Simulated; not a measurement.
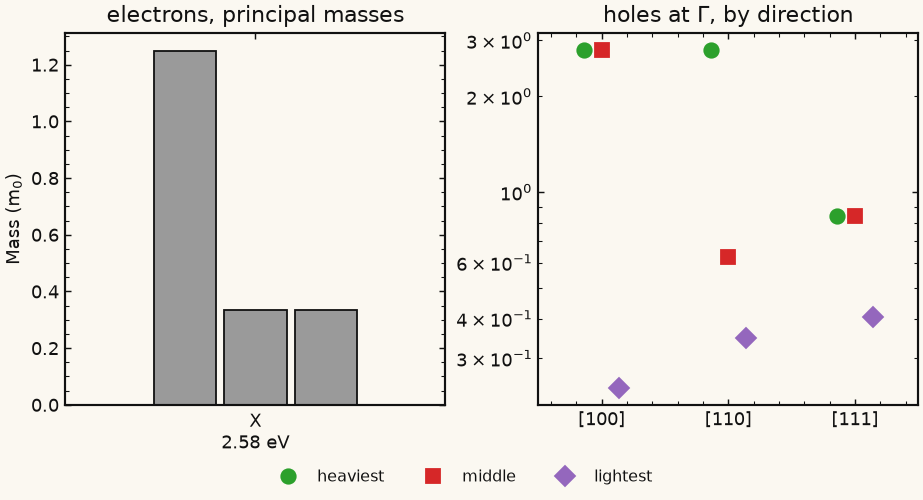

Effective masses at the band extrema of rocksalt BaS, space group Fm-3m, 2 atoms in the primitive cell, in a cell relaxed beforehand (cubic a = 6.425 Å), in units of the free-electron mass, from finite differences of the levels. Left, the three principal masses of each conduction valley, with its energy above the valence top; right, the masses of the bands that meet at the valence top.

Method: r2SCAN, built-in PAW set, no spin polarisation, no spin-orbit coupling, 6×6×6 k mesh, 500 eV cutoff.

What are the masses of the lowest valley?

It lies at X, 2.58 eV above the valence top, with one mass of 1.25 and two of 0.335. Its 3 equivalent valleys give a density-of-states mass N^(2/3) (m1 m2 m3)^(1/3) = 1.08, and averaged over them a conductivity mass 3/(1/m1 + 1/m2 + 1/m3) = 0.443.

How do the hole masses depend on direction?

Along [100] 2.8, 2.8 and 0.242; along [110] 2.8, 0.623 and 0.347; along [111] 0.841, 0.841 and 0.405.

Spin-orbit coupling is left out, which matters for Ba. The PAW data sets were made with another functional. LDA, GGA and most meta-GGA functionals understate gaps. Without spin-orbit coupling the bands that meet at the top aren't the heavy and light holes of experiment. An understated gap makes light masses too light.

Time and hardware: a run of the calculation behind this (2 atoms in its input) took 3 s of wall time on one thread of Intel Xeon 6975P-C (Granite Rapids), with a peak memory of 0.48 GiB. Launch command: `dft run input.yaml --threads 1 --pin off --max-ram 3072MiB --backend cpu --events-out ev --progress --plain --runs-dir out`. The host was shared, and the program was a development build.
